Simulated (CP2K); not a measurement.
System: Cu₃Pd, space group Pm-3m (No. 221).

Structure:
```yaml
crystal:
  lattice:
    - [3.69000, 0.00000, 0.00000]
    - [0.00000, 3.69000, 0.00000]
    - [0.00000, 0.00000, 3.69000]
  atoms:
    - { symbol: Pd, position: [0.00000, 0.00000, 0.00000] }
    - { symbol: Cu, position: [0.50000, 0.50000, 0.00000] }
    - { symbol: Cu, position: [0.50000, 0.00000, 0.50000] }
    - { symbol: Cu, position: [0.00000, 0.50000, 0.50000] }
```

Computed with CP2K 2026.2: DFT in Gaussian orbitals with a plane-wave density, no spin polarisation; energies at scaled volumes of the given cell, shape and fractions fixed, counted from the fit's minimum, third-order Birch-Murnaghan fit. Level: LDA.

k mesh 7×7×7; occupations Fermi–Dirac; smearing width 0.0259 eV; potentials GTH PADE with UZH TZVP basis; density cutoff 6803 eV; program settings ngrids 5, basis sets Pd TZVP-MOLOPT-PBE-GTH-q18, basis sets Cu TZVP-MOLOPT-PBE-GTH-q11, cutoff ry 500 Ry, rel cutoff ry 60 Ry.

Predict the energy and pressure against volume. The volume takes the values 11.81, 12.06, 12.31, 12.56, 12.81, 13.06, 13.31 Å³/atom.

A third-order Birch–Murnaghan fit gives V0 = 11.84 Å³/atom, B0 = 206 GPa and B′ = 5.1. The energy rises from 0.05 meV/atom at volume 11.81 Å³/atom to 93.05 meV/atom at 13.31 Å³/atom. The pressure falls from 0.56 GPa at volume 11.81 Å³/atom to −17.93 GPa at 13.31 Å³/atom, and changes sign near 11.84 Å³/atom.

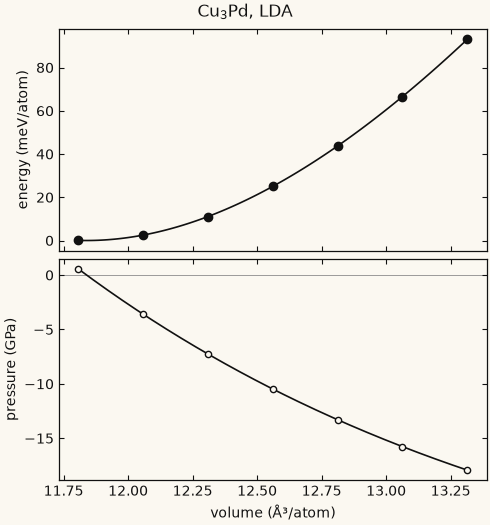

Caveats: the fit and the printed pressures don't fully agree, or the minimum lies near the end of the range.

Timing: the LDA equation of state behind this (4 atoms in its input) took 20 min (wall time) on 2 threads of AMD EPYC 7R43 (Zen 3). The host was shared with other jobs, which can slow a run.
